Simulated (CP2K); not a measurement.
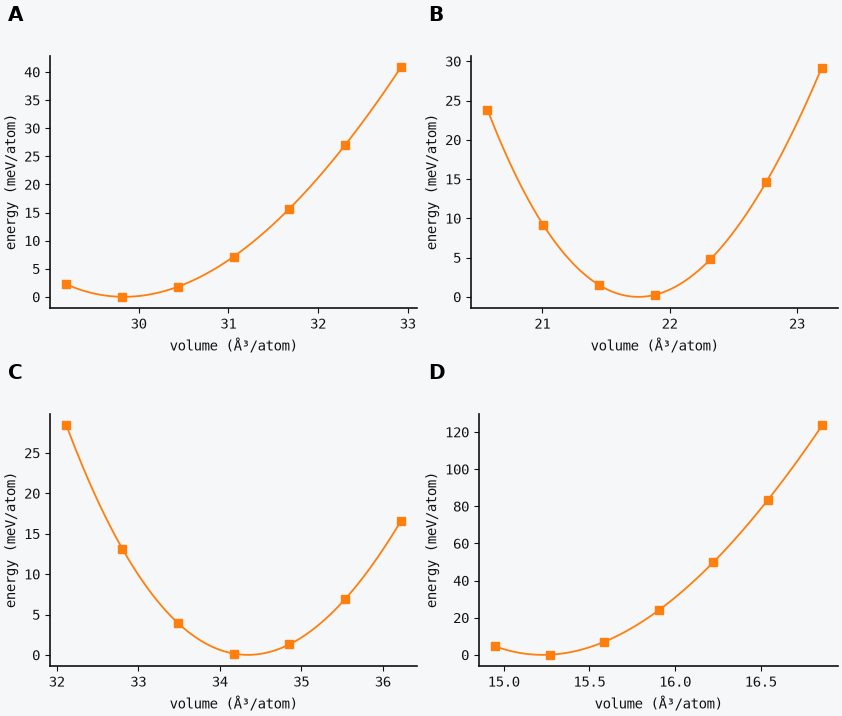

Each panel shows the energy against volume for one of these solids: Cd₂TeS, P3m1 (No. 156); Hf, Fm-3m (No. 225); LaSb, Fm-3m (No. 225); Pt, Im-3m (No. 229).

Calculation (CP2K 2026.2): DFT in Gaussian orbitals with a plane-wave density, no spin polarisation; energies at scaled volumes of the given cell, shape and fractions fixed, counted from the fit's minimum, third-order Birch-Murnaghan fit. Level: PBEsol.

**Match the panels to the solids.**

A is Cd₂TeS (energy from 0.00 meV/atom to 40.81 meV/atom, V0 29.84 Å³/atom, B0 49.4 GPa); B is Hf (energy from 0.21 meV/atom to 29.20 meV/atom, V0 21.75 Å³/atom, B0 108 GPa); C is LaSb (energy from 0.16 meV/atom to 28.40 meV/atom, V0 34.34 Å³/atom, B0 56.5 GPa); D is Pt (energy from 0 meV/atom to 124 meV/atom, V0 15.23 Å³/atom, B0 280 GPa).

For Cd₂TeS, limits of the calculation: shape and atomic fractions are frozen while scaling, which makes layered, chain and framework solids too stiff.

For Pt, limits of the calculation: spin-orbit coupling left out, heavy elements.

Timing: 4 timed runs behind this (PBEsol equation of state) needed 1.9 to 8 min of wall time each, on 1 to 3 threads of Arm Neoverse V1 or Arm Neoverse V2. The hosts were shared, so the times are rough.
